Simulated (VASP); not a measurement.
# YAlNi: pressure against volume scale, fitted and tested on a withheld row

System: YAlNi, 3 Y, 3 Al and 3 Ni in the cell, space group P-62m. From the study “YAlNi with SCAN: from relaxation to properties”.

Method: SCAN, spin-polarised from a ferromagnetic start; plane waves and PAW (Y_sv, Al, Ni) (VASP 6.6.1). Settings shared by all rows: PAW datasets (Y_sv, Al, Ni), PAW release PBE 64, 4×4×6 k-mesh, ENCUT 400 eV, ISMEAR 1, SIGMA 0.2 eV, starting moments 0 0 0 0 0 0 1 1 1 μB. Spin-orbit coupling is left out; it would split some degenerate bands. The k-sampling is coarse for a metal, so the Fermi level, moments, pressures and the shape of the cell carry errors. Only the typed magnetic starts were tried, so the magnetic ground state may differ and with it the other results. No search among competing phases was made, and a listed structure need not be the one stable at ambient conditions. All values are for a static lattice at zero temperature.

The table, with one value held back:

```csv
volume scale,pressure (GPa)
0.94,7.37
0.96,4.71
0.98,2.28
1,-0.01
1.02,-2.05
1.04,?
1.06,-5.46
```

What pressure should the row at volume scale = 1.04 hold? Fit a suitable law to the other rows.

**Law.** The bulk modulus is B = −dP/d ln V, and it changes with volume, so the pressure is fitted as a parabola in u = ln(V/1). In symbols, P = c0 + c1 u + c2 u², with pressure in GPa.

**Fit.** Least squares on 6 rows gives c0 = 0.0058224, c1 = -106.31 and c2 = 210.447.

```csv
volume scale,u,computed,fit,computed − fit
0.94,-0.061875,7.37,7.390,-0.020
0.96,-0.040822,4.71,4.696,0.014
0.98,-0.020203,2.28,2.239,0.041
1,0,-0.01,0.006,-0.016
1.02,0.019803,-2.05,-2.017,-0.033
1.06,0.058269,-5.46,-5.474,0.014
```

At V = 1, where u = 0, the slope gives B = −dP/d ln V = 106 GPa. The fit crosses zero pressure at u = 5.5e-5, V = 1.

Shape and fractional positions are held, so this modulus can lie above that of a cell free to relax.

**Prediction.** At volume scale = 1.04, u = 0.039221, so the law predicts -3.840 GPa. The computed value is -3.93 GPa, 0.090 below the prediction (2.3 % of it). The row lies between fitted rows, so this is an interpolation. The miss is 3.6 times the rms residual of the fit, 0.025.

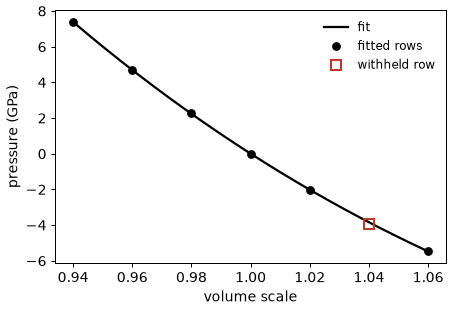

The rows, the fitted law and the withheld row.

Wall times in the study that this comes from, which may hold more runs than are used here (VASP, SCF, SCAN, spin-polarised, YAlNi, 9 atoms, k-mesh 4×4×6, cutoff 400 eV): 7 runs, 1.8 to 2.6 min each, on 8 MPI ranks of AMD EPYC 9R45 (Zen 5), shared host.

[Lines on the potential files, build, host, timing and source positions are cut from VASP's logs without a mark.]

[Logs are printed without paths, hosts, clocks, repeated set-up lines and the standing remarks that a program may print on its own settings, such as how far it seeks lower states.]

[Hosts, paths, dates, database ids (printed as entryN), source tags and the programs' standing remarks are cut or masked in the printed files.]

[A measured line is paired with the nearest computed mode of its activity, which favours agreement.]

[In band tables of VASP the shares of atoms and orbitals are scaled to a sum of 1 inside the atoms' spheres.]
